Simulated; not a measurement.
# Counting the atoms in a cell of ScF₃

ScF₃, cubic, space group Pm3̄m (No. 221), with a = 4.020 Å. The picture shows the structure after relaxing cell and atoms with PBEsol.

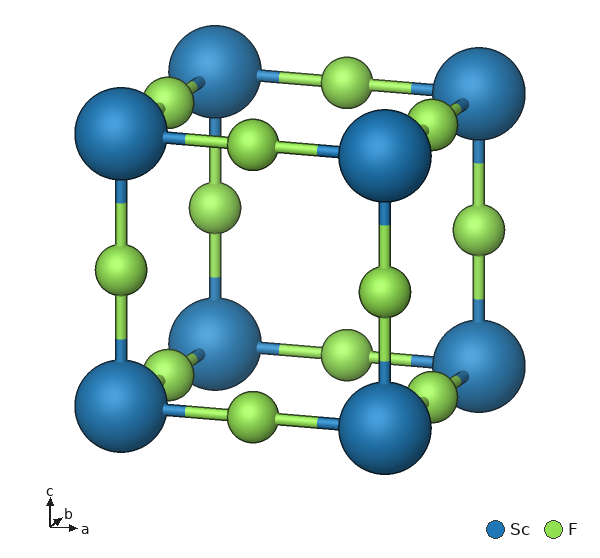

The picture shows more atoms than one cell owns: a corner is shared by eight cells, an edge by four and a face by two. That gives:

| element | place | drawn | share of each | atoms |
| --- | --- | --- | --- | --- |
| Sc | at a corner | 8 | 1/8 | 1 |
| F | on an edge | 12 | 1/4 | 3 |

So the cell holds 1 Sc and 3 F, which is one formula unit of ScF₃.

Its volume is 64.98 Å³ and the atoms in it weigh 101.95 u, so the density is 101.95 × 1.6605 / 64.98 = 2.61 g/cm³.

Run time: 18 s on 4 threads of Arm Neoverse V2, shared host (cell relaxation, PBEsol, ScF3, 8 atoms, k-mesh 6×6×6, cutoff 420 eV).
